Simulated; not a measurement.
# Relaxation around Te on the P site in AlP

Te on the P site in AlP, a crystal with space group F4̄3m: charge state −1, in a supercell of 54 atoms. The atoms were relaxed with r²SCAN.

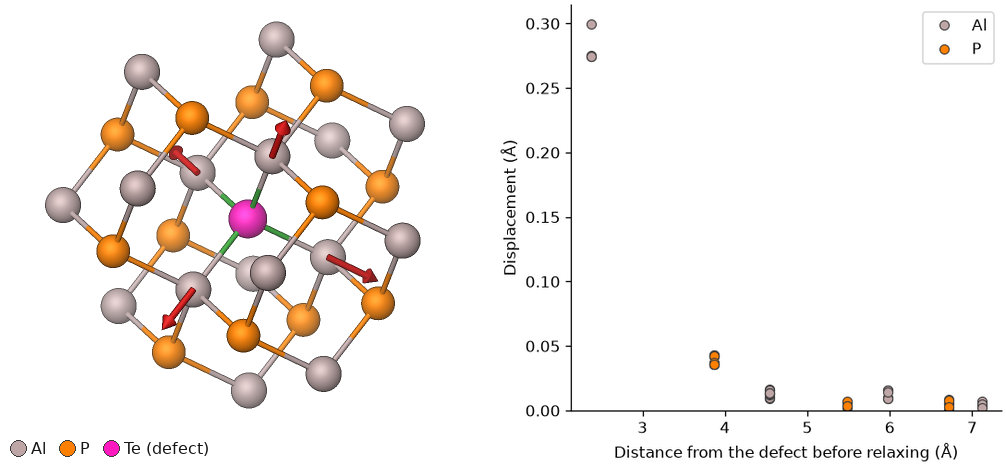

Left: the surroundings of the defect before relaxing, with arrows 5 times as long as the displacements. Right: how far each other atom moves.

The nearest neighbours of the Te atom are four Al. Their distance from it grows from 2.37 to 2.65 Å on average. The largest displacement of another atom is 0.30 Å; beyond 5.8 Å, half the shortest distance between a defect and its periodic image, no atom moves by more than 0.02 Å.

Measured cost: 4.4 min on 4 threads of Arm Neoverse V2, shared host (relaxation of atoms, r2SCAN, Al27TeP26, 54 atoms, charge -1, k-mesh 2×2×2, cutoff 500 eV).
